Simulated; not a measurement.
**ZrB2: single-point calculation**

- system: ZrB2 (3 atoms in the cell)
- method: DFT, PBEsol, PAW with the program's default frozen-core files, scalar-relativistic; levels and slopes on a fine mesh, independent-particle optical spectra, no spin polarisation

The structure derives from an entry of the Crystallography Open Database. It belongs to a series of runs on one base structure; here: PAW files in place of LAPW. Figures and captions count atoms from 1; the log counts them from 0 in places.

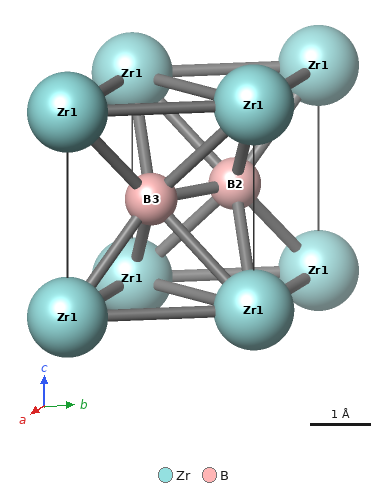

Figure 1. The structure as given in the input (ball-and-stick view of the cell of the calculation, seen slightly off an axis; atoms are numbered from 1 in the order of the input). An atom can appear more than once, as a periodic image. Near neighbours in the periodic cell (some may lie outside the picture): Zr has 12 B at 2.53 Å and 6 Zr at 3.15 Å; B has 3 B at 1.82 Å and 6 Zr at 2.53 Å.

Results in brief

- outcome: converged
- space group (tolerance 0.01 Å): P6/mmm (191)
- electrons treated: 18
- free energy: −4437.2263 eV
- Fermi energy: 16.005 eV
- pressure: −0.02 GPa
- largest force (length of the vector): under 0.001 eV/Å
- hardware: 2 threads of Arm Neoverse V2, 24 GiB of memory available, shared host
- wall time: 2.7 min (CPU time 5.4 min)
- peak memory: 1.1 GiB

Notes

Warnings of the run: the optical spectrum is taken on partly filled bands.

The input
```yaml
crystal:
  lattice:
    - [3.15481821281, 0.0, 0.0]
    - [-1.5774091064, 2.73215271661, 0.0]
    - [0.0, 0.0, 3.50734400573]
  atoms:
    - { symbol: Zr, position: [0.0, 0.0, 0.0] }
    - { symbol: B, position: [0.333333333333, 0.666666666667, 0.5] }
    - { symbol: B, position: [0.666666666667, 0.333333333333, 0.5] }
kpoints:
  mp_grid: { grid: [12, 12, 10] }
scf:
  occupations: { method: fermi_dirac, width: 0.1 }
hamiltonian:
  xc: pbesol
  pseudopotentials: { kind: paw }
output:
  forces: true
  stress: true
  eigenvalues: true
  eigenstates:
    nscf_kmesh: { grid: [16, 16, 12] }
    de_dk: true
    e_range: [-14, 14]
  optics:
    e_range: [0, 20]
    de: 0.2
    sigma: 0.1
    bands: { spectra_wanted_up_to: 20 }
    nscf_kmesh: { grid: [16, 16, 12] }
    drude_damping: 0.2
checkpoint:
  write: ck
  write_wavefunctions: false
```

Launch command:
```bash
dft run input.yaml --threads 2 --pin off --max-ram 6144MiB --backend cpu --events-out ev --progress --plain --runs-dir out
```

The program's output
```
Engine: dft, aarch64-unknown-linux-gnu
Pseudopotentials: kind: paw
Pseudopotential: Zr, paw, valence charge 12, recommended cutoff 420 eV (normal), Zr.paw
Pseudopotential: B, paw, valence charge 3, recommended cutoff 420 eV (normal), B.paw
Functional definition: PBEsol
  exchange = pbesol_x
  correlation = pbesol_c
Crystal: 3 atoms, lattice volume = 30.231 Å³
Basis set: ecut = 420 eV, 563 PW (Γ), exchange–correlation on 48×48×48 points (8 copies of the dense FFT grid, shifted against one another)
Bands: 13, of which v1, the nominal top of the filled ones, is band 9 counted from 1 (8 counted from 0)
Symmetry: 24 space group operations
Space group: P6/mmm (ITA 191), of the structure as read, at distance tolerance 3.1e-5 Å
k-points: 114 of 1440
Non-local potential: Zr, projectors of the file, l = 0: 3, l = 1: 2, l = 2: 2, l = 3: 2
Non-local potential: B, projectors of the file, l = 0: 2, l = 1: 2, l = 2: 1
PAW form: soft (Blöchl's): semilocal exchange-correlation on the pseudo side does not see the compensation charge
PAW frozen core: Zr, regenerated for the run's functional, and the local potential with it (the file was generated under x = pbe(κ = 0.804, μ = 0.2195149727645171), c = pbe(β = 0.06672455060314922))
PAW frozen core: B, regenerated for the run's functional, and the local potential with it (the file was generated under x = pbe(κ = 0.804, μ = 0.2195149727645171), c = pbe(β = 0.06672455060314922))
PAW one-centre angular grid: Zr, 590 points (default); XC on 64 Gauss nodes
PAW one-centre angular grid: B, 110 points (default); XC on 64 Gauss nodes
Initial density: superposition of atomic densities (neutral atoms: chi_scale 0, normalization atom), corrected by the library's trained network
Initial wavefunctions: pseudopotential atomic-orbital guess
Functional: x = pbesol(κ = 0.804, μ = 0.12345679012345678), c = pbesol(β = 0.046)
SCF iter   1: F=—  HF=-4437.229726 eV  |F-HF|=—  |Δ(HF+E_count)|=         —  Δρ=4.85e-3  dr2=1.11e-2  ethr=1.77e-3  ⟨swp⟩=4.8  Hψ=7265  notcnv=0
preconditioner: auto → none  [metal: Δε(μ)=0.134 eV  Ē_g=8.925 eV  σ=0.100 eV  W_gap=0.32  n_scr=8 (ndim 8)  ℏωp=21.4 eV  f_vac=0.000  D(μ)=0.26/eV (n_scr^D=0)  sad-step TF]
SCF iter   2: F=—  HF=-4437.227980 eV  |F-HF|=—  |Δ(HF+E_count)|=   1.75e-3  Δρ=3.26e-3  dr2=5.84e-3  ethr=6.18e-5  ⟨swp⟩=1.0  Hψ=2394  notcnv=0
SCF iter   3: F=—  HF=-4437.226350 eV  |F-HF|=—  |Δ(HF+E_count)|=   1.63e-3  Δρ=8.14e-4  dr2=1.51e-4  ethr=3.24e-5  ⟨swp⟩=2.0  Hψ=2037  notcnv=0
SCF iter   4: F=—  HF=-4437.226298 eV  |F-HF|=—  |Δ(HF+E_count)|=   5.22e-5  Δρ=1.97e-4  dr2=4.50e-6  ethr=8.39e-7  ⟨swp⟩=2.3  Hψ=2413  notcnv=0
SCF iter   5: F=—  HF=-4437.226307 eV  |F-HF|=—  |Δ(HF+E_count)|=   8.91e-6  Δρ=3.92e-5  dr2=3.80e-7  ethr=2.50e-8  ⟨swp⟩=2.0  Hψ=2485  notcnv=0
SCF iter   6: F=—  HF=-4437.226307 eV  |F-HF|=—  |Δ(HF+E_count)|=   2.30e-7  Δρ=8.92e-6  dr2=1.55e-8  ethr=2.11e-9  ⟨swp⟩=2.1  Hψ=2369  notcnv=0
SCF iter   7: F=—  HF=-4437.226307 eV  |F-HF|=—  |Δ(HF+E_count)|=   6.16e-9  Δρ=5.22e-7  dr2=4.19e-11  ethr=8.60e-11  ⟨swp⟩=2.0  Hψ=2507  notcnv=0
SCF iter   8: F=-4437.226307 eV  HF=-4437.226307 eV  |F-HF|=9.09e-13  |Δ(HF+E_count)|=  4.55e-12  Δρ=5.62e-8  dr2=2.46e-13  ethr=1.00e-12  ⟨swp⟩=5.2  Hψ=5787  notcnv=0
the search or the solves at the SCF's close seem to have found levels that the self-consistency loop had missed (the run counts 1). By its estimate they hold under 1e-12 electrons; where the run keeps them, the occupations were computed again with them
SCF 1 converged in 8 iterations: F = -4437.226307 eV  dr2 = 2.46e-13
  greatest PAW one-centre occupation: 0.996 electrons in one spin orbital (limit 2), on the Zr atom at site 0 (counted from 0), in its partial waves of l = 0
```

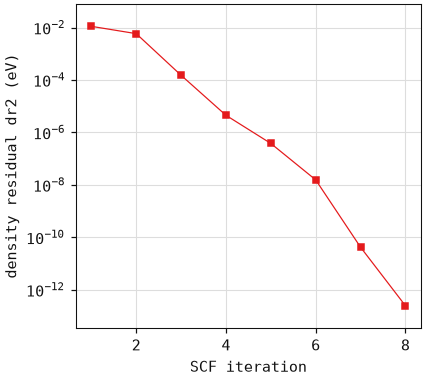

Figure 2. Convergence of the self-consistent field: density residual dr2 against the SCF iteration. The residual falls at every step.

```
NSCF: frozen V_eff on 210 k-points
Optics k sum: 0 of 210 k-points
Optics k sum: 11 of 210 k-points
Optics k sum: 21 of 210 k-points
Optics k sum: 32 of 210 k-points
Optics k sum: 42 of 210 k-points
Optics k sum: 53 of 210 k-points
Optics k sum: 63 of 210 k-points
Optics k sum: 74 of 210 k-points
Optics k sum: 84 of 210 k-points
Optics k sum: 95 of 210 k-points
Optics k sum: 105 of 210 k-points
Optics k sum: 116 of 210 k-points
Optics k sum: 126 of 210 k-points
Optics k sum: 137 of 210 k-points
Optics k sum: 147 of 210 k-points
Optics k sum: 158 of 210 k-points
Optics k sum: 168 of 210 k-points
Optics k sum: 179 of 210 k-points
Optics k sum: 189 of 210 k-points
Optics k sum: 200 of 210 k-points
Optics k sum: 210 of 210 k-points
Optics k sum: 0 of 210 k-points
Optics k sum: 11 of 210 k-points
Optics k sum: 21 of 210 k-points
Optics k sum: 32 of 210 k-points
Optics k sum: 42 of 210 k-points
Optics k sum: 53 of 210 k-points
Optics k sum: 63 of 210 k-points
Optics k sum: 74 of 210 k-points
Optics k sum: 84 of 210 k-points
Optics k sum: 95 of 210 k-points
Optics k sum: 105 of 210 k-points
Optics k sum: 116 of 210 k-points
Optics k sum: 126 of 210 k-points
Optics k sum: 137 of 210 k-points
Optics k sum: 147 of 210 k-points
Optics k sum: 158 of 210 k-points
Optics k sum: 168 of 210 k-points
Optics k sum: 179 of 210 k-points
Optics k sum: 189 of 210 k-points
Optics k sum: 200 of 210 k-points
Optics k sum: 210 of 210 k-points
Optics k sum: 0 of 210 k-points
Optics k sum: 11 of 210 k-points
Optics k sum: 21 of 210 k-points
Optics k sum: 32 of 210 k-points
Optics k sum: 42 of 210 k-points
Optics k sum: 53 of 210 k-points
Optics k sum: 63 of 210 k-points
Optics k sum: 74 of 210 k-points
Optics k sum: 84 of 210 k-points
Optics k sum: 95 of 210 k-points
Optics k sum: 105 of 210 k-points
Optics k sum: 116 of 210 k-points
Optics k sum: 126 of 210 k-points
Optics k sum: 137 of 210 k-points
Optics k sum: 147 of 210 k-points
Optics k sum: 158 of 210 k-points
Optics k sum: 168 of 210 k-points
Optics k sum: 179 of 210 k-points
Optics k sum: 189 of 210 k-points
Optics k sum: 200 of 210 k-points
Optics k sum: 210 of 210 k-points
Optics k sum: 0 of 210 k-points
Optics k sum: 11 of 210 k-points
Optics k sum: 21 of 210 k-points
Optics k sum: 32 of 210 k-points
Optics k sum: 42 of 210 k-points
Optics k sum: 53 of 210 k-points
Optics k sum: 63 of 210 k-points
Optics k sum: 74 of 210 k-points
Optics k sum: 84 of 210 k-points
Optics k sum: 95 of 210 k-points
Optics k sum: 105 of 210 k-points
Optics k sum: 116 of 210 k-points
Optics k sum: 126 of 210 k-points
Optics k sum: 137 of 210 k-points
Optics k sum: 147 of 210 k-points
Optics k sum: 158 of 210 k-points
Optics k sum: 168 of 210 k-points
Optics k sum: 179 of 210 k-points
Optics k sum: 189 of 210 k-points
Optics k sum: 200 of 210 k-points
Optics k sum: 210 of 210 k-points
NSCF: frozen V_eff on 210 k-points
output.optics: what the bands over the 29 summed would add to eps1, eps2 and the energy-loss function is held between a lower and an upper bound (7 Lanczos steps). eps1, eps2 and their loss function (loss_summed_bands) are given on every row as the summed bands alone make them. Along an axis, on a row where the two bounds hold the loss function to about 1 % of the greater of itself and 0.5 % of |1/eps|, its cell (loss_completed) is given, with the completed eps1 and eps2 that it is formed of (a cell that is left empty reads nan in the table and null in the record). The two bounds hold it so along every axis on all 100 rows up to 20.000 eV. The run works to bound the rows up to 20.000 eV and no higher ones: a peak of the loss function over that energy may be left empty with no warning. To have the run work for it, set output.optics.bands.spectra_wanted_up_to to a higher energy. perfect_screening_sum, loss_f_sum_n_eff and, beside carriers, perfect_screening_limit are those of loss_summed_bands: over the bounded function the two sums would run over rows that are not all bounded, and lack what the bands left out lay past the top of the energy grid. Bounded is said of the bands left out alone, which are those that the basis at basis.ecutwfc holds: it says nothing of that cutoff, of the k-point mesh, of what the sum inside its cells errs by (eps2_relative_error), of the factors of all_electron_strengths, nor of how far the SCF is converged. The bands left out are taken at the k-points, and what their mean over the points' cells stands off that by is in neither bound: the run's estimate of it, which the test of a row counts in, is 0.03 % of |eps| at the most among the values given; where the mean stood off by over 0.5 % the points' spread read 0.1 to 3 times that
SCF converged after 8 iterations
Free energy (F): -4437.226307 eV
Harris-Foulkes:  -4437.226307 eV  (|F-HF|=9.09e-13)
Internal energy: -4437.217551 eV  (E = F + TS)
E sigma→0 (E₀):  -4437.221929 eV
Entropy (-TS):   -0.008756 eV (-2.919 meV/atom)
Fermi energy:    16.004955 eV
--- Per-component energies (eV) ---
  E_band       = -21.110289
  E_kinetic    = 436.334286
  E_local      = -549.455926  (includes V_loc(G=0)·N_el)
  E_nonlocal   = 102.323530
  E_hartree    = 173.795174
  E_xc         = -227.980933
  E_vxc        = -271.258792  (∫ρ·V_xc dr)
  E_paw        = -3050.800974  (= ΣΔE_a)
  E_vpaw       = -86.643742  (= ΣTr[D̂ρ^β])
  E_aug_tail   = 0.000016  (compensation charges beyond the density's cutoff)
  E_ewald      = -1321.627866
  E_core_change = 0.195142  (= ΣΔE_core)
  E_smearing   = -0.008756  (= −TS)
  E_closure    = 0.000000  (closes the sum)
  Σ components = -4437.226307   (vs F -4437.226307, Δ=0.00e0)
--- Forces (eV/Å), atoms counted from 1 ---
  atom   1  Zr     0.00000000     0.00000000     0.00000000
  atom   2  B      0.00000000     0.00000000     0.00000000
  atom   3  B     -0.00000000    -0.00000000     0.00000000
  max |Σ_I F_I| component: 3.70e-17 eV/Å
--- Stress (GPa, compression-positive) ---
       -0.018574       0.000000       0.000000
        0.000000      -0.018574       0.000000
        0.000000       0.000000      -0.026211
  P = ⅓ Tr σ = -0.0211 GPa (-0.211 kbar)
--- Band table (eV; the first three rows and the last of 114) ---
  k-point 0: bands = ["-32.4770", "-10.7119", "-10.1263", "-10.1263", "3.1950", "13.2981", "13.2981", "13.3173", "13.6803", "19.4348", "19.4348", "20.2688", "20.2688"]
  k-point 1: bands = ["-32.4749", "-10.7520", "-10.1236", "-10.1236", "3.3499", "12.4170", "13.3944", "13.3944", "14.5347", "18.6873", "18.6873", "19.9513", "19.9513"]
  k-point 2: bands = ["-32.4695", "-10.8549", "-10.1165", "-10.1165", "3.7837", "11.3153", "13.6780", "13.6780", "15.5457", "17.6833", "17.6833", "19.1527", "19.1527"]
  k-point 113: bands = ["-32.3154", "-10.8152", "-10.7672", "-10.7672", "7.1796", "7.1796", "11.0496", "13.2942", "13.2942", "20.1653", "22.1897", "22.1897", "22.7079"]
--- Fermi surface from the table of eigenstates, both spin states counted (twice the sheets' area in a run without spin) ---
  How far the three rows differ hints at the mesh's error and does not bound it.
  reading                E - E_F (eV)   area (Å⁻²)  resistivity times mean free path along x, y, z (Ω·m²), under one mean free path over the surface
  by tetrahedra                0.0936       12.316  2.3958e-15  2.3958e-15  2.6756e-15
  by the states' slopes       -0.0534       12.708  2.3183e-15  2.3183e-15  2.6016e-15
  on every second point        0.1913        4.303  6.6878e-15  6.6878e-15  8.1188e-15
```
